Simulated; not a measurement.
# Electronic density of states of Li₂S

Li₂S in the cubic space group Fm3̄m, with a = 5.689 Å. Computed with LDA (a plane-wave cutoff of 420 eV and 8 × 8 × 8 k-points); the density of states was taken on 14 × 14 × 14 k-points. Zero is the top of the valence band. Much of the empty weight without a curve is what the projection leaves unassigned; the run counts them as Li 2p, though other empty shells have a part in them.

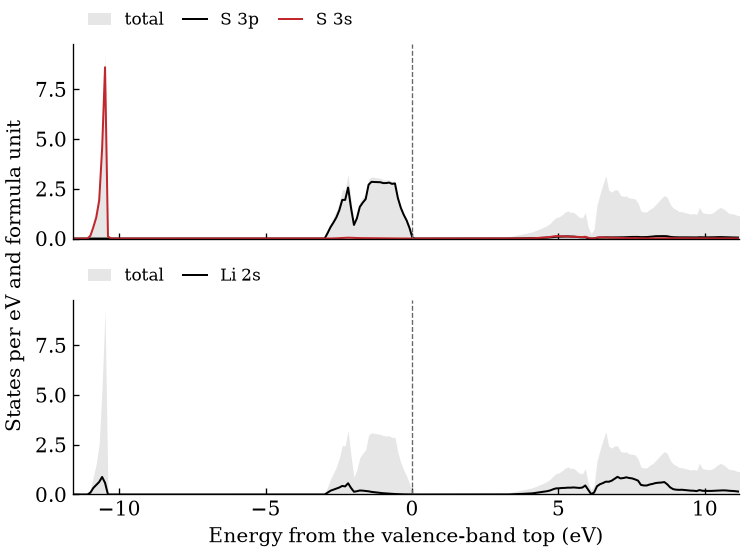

At the top of the valence band, within 1 eV of its edge, the states are almost purely S 3p (96 %). The gap is 3.2 eV wide. The highest peak of filled states in the plot, at about −10.5 eV, is mostly S 3s (86 %) with Li 2s (14 %). Two groups of filled states stand apart in the plot, 7.5 eV from each other: 6 electrons per formula unit between −2.9 and 0.0 eV (S 3p leads) and 2 electrons per formula unit between −11.0 and −10.4 eV (S 3s leads).

LDA as a rule gives too small a gap.

The run (SCF, bands and DOS, LDA, Li2S, 3 atoms, k-mesh 8×8×8, cutoff 420 eV, dense mesh 14×14×14) took 2.6 s on 2 threads of Arm Neoverse V1, shared host.
